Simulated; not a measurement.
# Ba: single points about a listed cell

How do energy, forces, pressure and gap of Ba change under moves of single atoms, further strains and shifts, swapped elements, distortions that keep the symmetry, other functionals? Each case is one self-consistent run.

Method: DFT PBEsol, scalar-relativistic, plane waves, PAW.

## Step 1: Starting point

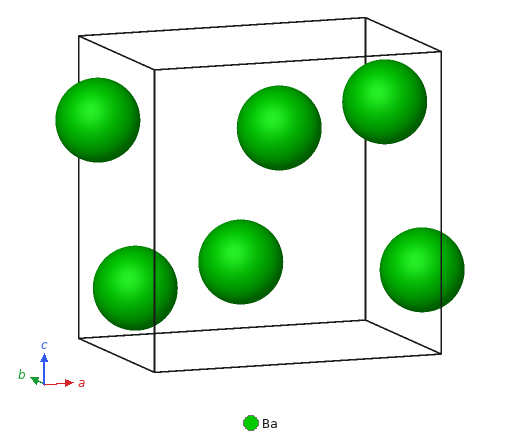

The starting structure, seen slightly off an axis (barium green). The cell drawn here is the conventional one.

Coordinates:

```
CELL_PARAMETERS angstrom
3.59177 -2.51690 0.00000
3.59177 2.51690 0.00000
0.00000 0.00000 7.19005
ATOMIC_POSITIONS crystal
Ba 0.74677 0.25323 0.25000
Ba 0.25323 0.74677 0.75000
```

The structure comes from the Materials Project (structure only).

## Step 2: One element swapped, cell strained: Ba → Mg, first probe

Against the listed cell: Mg takes all sites of Ba, and lengths are scaled by 0.793 as a first guess of the size; strain xx, yy, zz, yz, xz, xy = -2.2, -2.2, -2.2, +0.0, +0.0, +0.0 %.

Input file input.yaml:

```yaml
crystal:
  lattice:
    - [2.7861330019, -1.9523584905, 0.0]
    - [2.7861330019, 1.9523584905, 0.0]
    - [0.0, 0.0, 5.5773062745]
  atoms:
    - { symbol: Mg, position: [0.74677397, 0.25322603, 0.25] }
    - { symbol: Mg, position: [0.25322603, 0.74677397, 0.75] }
basis:
  ecutwfc: 420
kpoints:
  mp_grid: { grid: [6, 6, 4] }
hamiltonian:
  xc: pbesol
scf:
  occupations: { method: gaussian, width: 0.1 }
output:
  forces: true
  stress: true
  eigenvalues: true
```

The log of the run (excerpt; [...] marks lines left out):

```text
[...]
SCF converged after 6 iterations
Free energy (F): -3823.645878 eV
[...]
E sigma→0 (E₀):  -3823.641498 eV
Entropy (-TS):   -0.008761 eV (-4.380 meV/atom)
Fermi energy:    3.730566 eV
[...]
--- Forces (eV/Å), atoms counted from 1 ---
  atom   1  Mg     0.00000000    -0.01482481     0.00000000
  atom   2  Mg     0.00000000     0.01482481     0.00000000
[...]
--- Stress (GPa, compression-positive) ---
       -6.527936       0.000000       0.000000
        0.000000      -5.767995       0.000000
        0.000000       0.000000      -5.087394
  P = ⅓ Tr σ = -5.7944 GPa (-57.944 kbar)
--- Band table (eV; the first three rows and the last of 39) ---
  k-point 0: bands = ["-72.5046", "-72.5038", "-39.4513", "-39.4435", "-39.4408", "-39.4397", "-39.4387", "-39.4385", "-2.2270", "2.4886", "2.5782", "11.0898", "11.3685", "12.1844"]
[...]
```

Run time: 1.5 s. Hardware: 1 thread of an Arm CPU, shared host; peak memory 0.28 GiB.

## Step 3: Substitution of an element, cell strained: Ba → Mg

Changes to input.yaml since step 2:

```diff
@@ -11,3 +11,3 @@
 kpoints:
-  mp_grid: { grid: [6, 6, 4] }
+  mp_grid: { grid: [14, 14, 8] }
 hamiltonian:
```

The log of the run (excerpt; [...] marks lines left out):

```text
Warning: RAYON_NUM_THREADS=1 ignored (pool sized by the plan → 1); use --threads N
[...]
Pseudopotentials: kind: paw
Pseudopotential: Mg, paw, valence charge 10, recommended cutoff 420 eV (normal), Mg.paw
Functional definition: PBEsol
[...]
Crystal: 2 atoms, lattice volume = 60.676 Å³
Basis set: ecut = 420 eV, 1193 PW (Γ), exchange–correlation on 48×48×80 points (8 copies of the dense FFT grid, shifted against one another)
Bands: 14, of which v1, the nominal top of the filled ones, is band 10 counted from 1 (9 counted from 0)
Symmetry: 8 space group operations
Space group: Cmcm (ITA 63), of the structure as read, at distance tolerance 3.9e-5 Å
k-points: 285 of 1568
[...]
SCF iter   1: F=—  HF=-3823.676668 eV  |F-HF|=—  |Δ(HF+E_count)|=         —  Δρ=1.01e-3  dr2=2.19e-4  ethr=1.77e-3  ⟨swp⟩=5.1  Hψ=20169  notcnv=0
[...]
SCF iter   6: F=-3823.675676 eV  HF=-3823.675676 eV  |F-HF|=2.86e-8  |Δ(HF+E_count)|=   2.89e-7  Δρ=7.65e-6  dr2=1.58e-8  ethr=5.00e-10  ⟨swp⟩=5.3  Hψ=17769  notcnv=0
[...]
SCF converged after 6 iterations
Free energy (F): -3823.675676 eV
[...]
E sigma→0 (E₀):  -3823.673113 eV
Entropy (-TS):   -0.005126 eV (-2.563 meV/atom)
Fermi energy:    3.634798 eV
[...]
--- Forces (eV/Å), atoms counted from 1 ---
  atom   1  Mg     0.00000000    -0.01488856     0.00000000
  atom   2  Mg     0.00000000     0.01488856     0.00000000
[...]
--- Stress (GPa, compression-positive) ---
       -5.635998       0.000000       0.000000
        0.000000      -5.919501       0.000000
        0.000000       0.000000      -6.114940
  P = ⅓ Tr σ = -5.8901 GPa (-58.901 kbar)
--- Band table (eV; the first three rows and the last of 285) ---
  k-point 0: bands = ["-72.5081", "-72.5074", "-39.4540", "-39.4467", "-39.4435", "-39.4434", "-39.4432", "-39.4428", "-2.2271", "2.4894", "2.5771", "11.0907", "11.3671", "12.1830"]
[...]
```

It took 9.3 s on 1 thread of an Arm CPU, shared host; peak memory 0.44 GiB.

## Step 4: A distortion that keeps the symmetry

Against the listed cell: strain xx, yy, zz, yz, xz, xy = +3.8, +10.1, -1.6, +0.0, +0.0, +0.0 %; atoms moved by 0.15 Å root mean square, at most 0.15 Å.

Input file input.yaml:

```yaml
crystal:
  lattice:
    - [3.7269321755, -2.7706836835, 0.0]
    - [3.7269321755, 2.7706836835, 0.0]
    - [0.0, 0.0, 7.075148258]
  atoms:
    - { symbol: Ba, position: [0.7765724816, 0.2234275184, 0.25] }
    - { symbol: Ba, position: [0.2234275184, 0.7765724816, 0.75] }
basis:
  ecutwfc: 420
kpoints:
  mp_grid: { grid: [10, 10, 6] }
hamiltonian:
  xc: pbesol
scf:
  occupations: { method: gaussian, width: 0.1 }
output:
  forces: true
  stress: true
  eigenvalues: true
  populations: true
```

The log of the run (excerpt; [...] marks lines left out):

```text
Warning: RAYON_NUM_THREADS=1 ignored (pool sized by the plan → 1); use --threads N
[...]
Pseudopotentials: kind: paw
Pseudopotential: Ba, paw, valence charge 10, recommended cutoff 420 eV (normal), Ba.paw
Functional definition: PBEsol
[...]
Crystal: 2 atoms, lattice volume = 146.118 Å³
Basis set: ecut = 420 eV, 2851 PW (Γ), exchange–correlation on 64×64×96 points (8 copies of the dense FFT grid, shifted against one another)
Bands: 14, of which v1, the nominal top of the filled ones, is band 10 counted from 1 (9 counted from 0)
Symmetry: 8 space group operations
Space group: Cmcm (ITA 63), of the structure as read, at distance tolerance 5.3e-5 Å
k-points: 124 of 600
[...]
SCF iter   1: F=—  HF=-11725.018025 eV  |F-HF|=—  |Δ(HF+E_count)|=         —  Δρ=1.42e-3  dr2=2.18e-3  ethr=1.77e-3  ⟨swp⟩=6.6  Hψ=11772  notcnv=0
[...]
SCF iter   6: F=-11725.018773 eV  HF=-11725.018773 eV  |F-HF|=3.83e-9  |Δ(HF+E_count)|=   7.50e-9  Δρ=2.36e-6  dr2=1.75e-8  ethr=5.00e-10  ⟨swp⟩=5.6  Hψ=8976  notcnv=0
[...]
SCF converged after 6 iterations
Free energy (F): -11725.018773 eV
[...]
E sigma→0 (E₀):  -11725.012361 eV
Entropy (-TS):   -0.012824 eV (-6.412 meV/atom)
Fermi energy:    4.691301 eV
[...]
--- Forces (eV/Å), atoms counted from 1 ---
  atom   1  Ba     0.00000000     0.20883609     0.00000000
  atom   2  Ba     0.00000000    -0.20883609    -0.00000000
[...]
--- Stress (GPa, compression-positive) ---
       -1.849137      -0.000000      -0.000000
       -0.000000      -1.614883      -0.000000
       -0.000000      -0.000000      -0.984939
  P = ⅓ Tr σ = -1.4830 GPa (-14.830 kbar)
--- Band table (eV; the first three rows and the last of 124) ---
  k-point 0: bands = ["-24.4459", "-24.4154", "-9.7439", "-9.5588", "-9.4481", "-9.4437", "-9.4311", "-9.4125", "2.0346", "3.9863", "5.1767", "5.8591", "6.1143", "6.3509"]
[...]
--- Löwdin populations: 2 sites ---
  site symbol       q [e]
     0     Ba      9.4655
     1     Ba      9.4655
  spilling = 0.053454 (of n_electrons = 20.000000)
```

It took 16 s on 1 thread of an Arm CPU, shared host; peak memory 0.49 GiB.

By site:

| atom | Löwdin electrons |
| --- | --- |
| Ba1 | 9.47 |
| Ba2 | 9.47 |

The Löwdin counts miss 1.07 of the 20 electrons, which the atomic orbitals do not span, so they are no charges.

## Step 5: A distortion of lower symmetry

The change: strain xx, yy, zz, yz, xz, xy = -0.1, -3.3, +2.5, +2.0, +4.0, +2.1 %; atoms moved by 0.25 Å root mean square, at most 0.25 Å.

Input file input.yaml:

```yaml
crystal:
  lattice:
    - [3.5350639958, -2.3561190756, 0.092980498]
    - [3.6422337779, 2.509056801, 0.1943614004]
    - [0.2876018072, 0.1448075099, 7.3723128253]
  atoms:
    - { symbol: Ba, position: [0.7622045818, 0.1994576744, 0.2659818549] }
    - { symbol: Ba, position: [0.2377954182, 0.8005423256, 0.7340181451] }
basis:
  ecutwfc: 420
kpoints:
  mp_grid: { grid: [10, 10, 6] }
hamiltonian:
  xc: pbesol
scf:
  occupations: { method: gaussian, width: 0.1 }
output:
  forces: true
  stress: true
  eigenvalues: true
```

The log of the run (excerpt; [...] marks lines left out):

```text
Warning: RAYON_NUM_THREADS=1 ignored (pool sized by the plan → 1); use --threads N
[...]
Pseudopotentials: kind: paw
Pseudopotential: Ba, paw, valence charge 10, recommended cutoff 420 eV (normal), Ba.paw
Functional definition: PBEsol
[...]
Crystal: 2 atoms, lattice volume = 128.407 Å³
Basis set: ecut = 420 eV, 2497 PW (Γ), exchange–correlation on 60×60×100 points (8 copies of the dense FFT grid, shifted against one another)
Bands: 14, of which v1, the nominal top of the filled ones, is band 10 counted from 1 (9 counted from 0)
Symmetry: 2 space group operations
Space group: P-1 (ITA 2), of the structure as read, at distance tolerance 5.0e-5 Å
k-points: 304 of 600
[...]
SCF iter   1: F=—  HF=-11725.099365 eV  |F-HF|=—  |Δ(HF+E_count)|=         —  Δρ=1.63e-3  dr2=3.46e-3  ethr=1.77e-3  ⟨swp⟩=6.5  Hψ=28309  notcnv=0
[...]
SCF iter   6: F=-11725.099466 eV  HF=-11725.099466 eV  |F-HF|=5.82e-11  |Δ(HF+E_count)|=   4.35e-8  Δρ=2.47e-6  dr2=1.67e-8  ethr=5.00e-10  ⟨swp⟩=6.0  Hψ=22526  notcnv=0
[...]
SCF converged after 6 iterations
Free energy (F): -11725.099466 eV
[...]
E sigma→0 (E₀):  -11725.092586 eV
Entropy (-TS):   -0.013761 eV (-6.880 meV/atom)
Fermi energy:    5.568900 eV
[...]
--- Forces (eV/Å), atoms counted from 1 ---
  atom   1  Ba     0.04170035     0.19998464    -0.29874147
  atom   2  Ba    -0.04170035    -0.19998464     0.29874147
[...]
--- Stress (GPa, compression-positive) ---
       -0.508662      -0.580054      -0.136001
       -0.580054      -0.738874      -0.488799
       -0.136001      -0.488799      -0.764926
  P = ⅓ Tr σ = -0.6708 GPa (-6.708 kbar)
--- Band table (eV; the first three rows and the last of 304) ---
  k-point 0: bands = ["-23.3210", "-23.2750", "-8.7305", "-8.3517", "-8.2763", "-8.2393", "-8.2367", "-8.2104", "2.8459", "4.6579", "6.4765", "6.5141", "7.1507", "7.2243"]
[...]
```

Run time: 29 s. Hardware: 1 thread of an Arm CPU, shared host; peak memory 0.69 GiB.

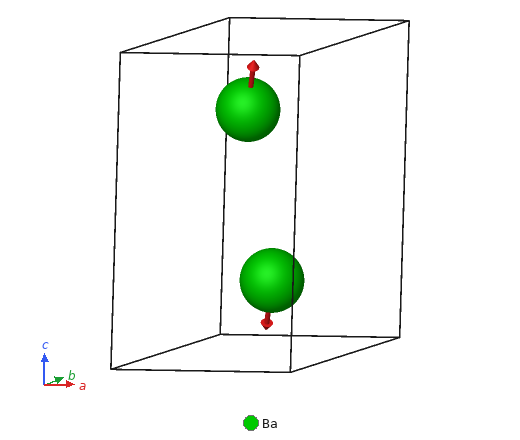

The distorted cell with the forces as red arrows; the longest stands for 0.36 eV/Å.

## Step 6: A single atom displaced

The change: atom 1 (Ba) moved by 0.09 Å.

Input file input.yaml:

```yaml
crystal:
  lattice:
    - [3.59177373, -2.51690423, 0.0]
    - [3.59177373, 2.51690423, 0.0]
    - [0.0, 0.0, 7.19004518]
  atoms:
    - { symbol: Ba, position: [0.7400930593, 0.2405933633, 0.2576981436] }
    - { symbol: Ba, position: [0.25322603, 0.74677397, 0.75] }
basis:
  ecutwfc: 420
kpoints:
  mp_grid: { grid: [10, 10, 6] }
hamiltonian:
  xc: pbesol
scf:
  occupations: { method: gaussian, width: 0.1 }
output:
  forces: true
  stress: true
  eigenvalues: true
```

The log of the run (excerpt; [...] marks lines left out):

```text
Warning: RAYON_NUM_THREADS=1 ignored (pool sized by the plan → 1); use --threads N
[...]
Pseudopotentials: kind: paw
Pseudopotential: Ba, paw, valence charge 10, recommended cutoff 420 eV (normal), Ba.paw
Functional definition: PBEsol
[...]
Crystal: 2 atoms, lattice volume = 129.998 Å³
Basis set: ecut = 420 eV, 2537 PW (Γ), exchange–correlation on 60×60×100 points (8 copies of the dense FFT grid, shifted against one another)
Bands: 14, of which v1, the nominal top of the filled ones, is band 10 counted from 1 (9 counted from 0)
Symmetry: 2 space group operations
Space group: P-1 (ITA 2), of the structure as read, at distance tolerance 5.1e-5 Å
k-points: 304 of 600
[...]
SCF iter   1: F=—  HF=-11725.182646 eV  |F-HF|=—  |Δ(HF+E_count)|=         —  Δρ=1.57e-3  dr2=2.78e-3  ethr=1.77e-3  ⟨swp⟩=6.3  Hψ=28078  notcnv=0
[...]
SCF iter   6: F=-11725.182844 eV  HF=-11725.182844 eV  |F-HF|=1.72e-9  |Δ(HF+E_count)|=   8.05e-8  Δρ=1.36e-6  dr2=2.29e-9  ethr=3.48e-10  ⟨swp⟩=3.9  Hψ=22794  notcnv=0
[...]
SCF converged after 6 iterations
Free energy (F): -11725.182844 eV
[...]
E sigma→0 (E₀):  -11725.176791 eV
Entropy (-TS):   -0.012108 eV (-6.054 meV/atom)
Fermi energy:    5.477496 eV
[...]
--- Forces (eV/Å), atoms counted from 1 ---
  atom   1  Ba     0.00841171    -0.01150279    -0.06540315
  atom   2  Ba    -0.00841171     0.01150279     0.06540315
[...]
--- Stress (GPa, compression-positive) ---
       -0.884638       0.001727      -0.001849
        0.001727      -0.847785       0.002564
       -0.001849       0.002564      -0.885285
  P = ⅓ Tr σ = -0.8726 GPa (-8.726 kbar)
--- Band table (eV; the first three rows and the last of 304) ---
  k-point 0: bands = ["-23.4139", "-23.3761", "-8.7771", "-8.4896", "-8.3559", "-8.3558", "-8.3554", "-8.3550", "2.7501", "4.6097", "6.2174", "6.6199", "7.2503", "7.2928"]
[...]
```

It took 32 s on 1 thread of an Arm CPU, shared host; peak memory 0.7 GiB.

(Continued in part 2 of 2.)
